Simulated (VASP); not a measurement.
# PtGe: density of states

PtGe, orthorhombic, space group Pnma (No. 62), with a = 5.731 Å, b = 3.703 Å and c = 6.093 Å. Calculated in VASP with the PBEsol functional (a plane-wave cutoff of 450 eV and 8 × 13 × 8 k-points). The cell was relaxed with PBEsol. Zero is the Fermi level.

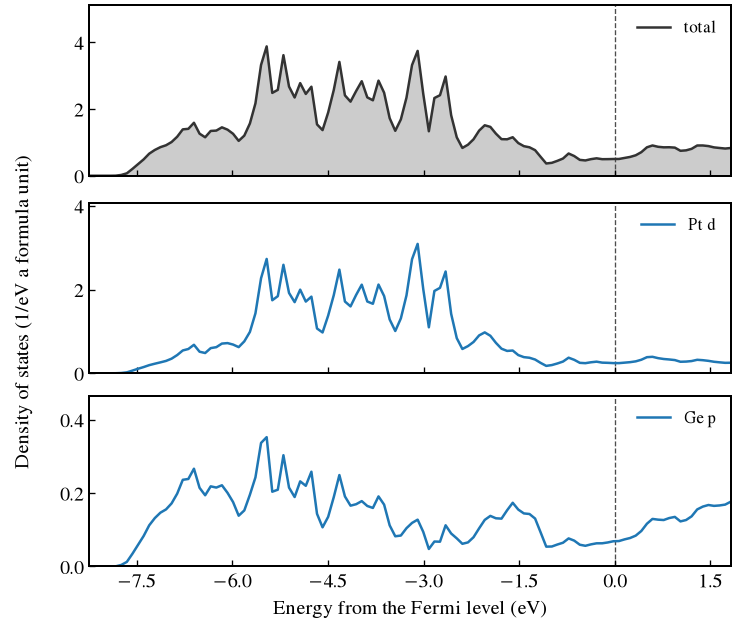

The density of states at the Fermi level is 0.49 per eV and formula unit. From about −7.7 eV up to zero the filled states follow one another without a break and hold 12 electrons a formula unit; taken together they are mostly Pt d (about 65 %). The run's other 12 electrons a formula unit lie deeper. Shares are parts of the total, and like the curves by orbital they count only what lies inside spheres round the atoms. The run leaves out spin–orbit coupling, which for Pt splits and shifts bands noticeably.

The run (VASP, SCF and DOS, PBEsol, GePt, 8 atoms, k-mesh 8×13×8, cutoff 450 eV) took 7.9 min on 2 MPI ranks of Intel Xeon Platinum 8259CL at 2.50GHz (Skylake/Cascade Lake), shared host.
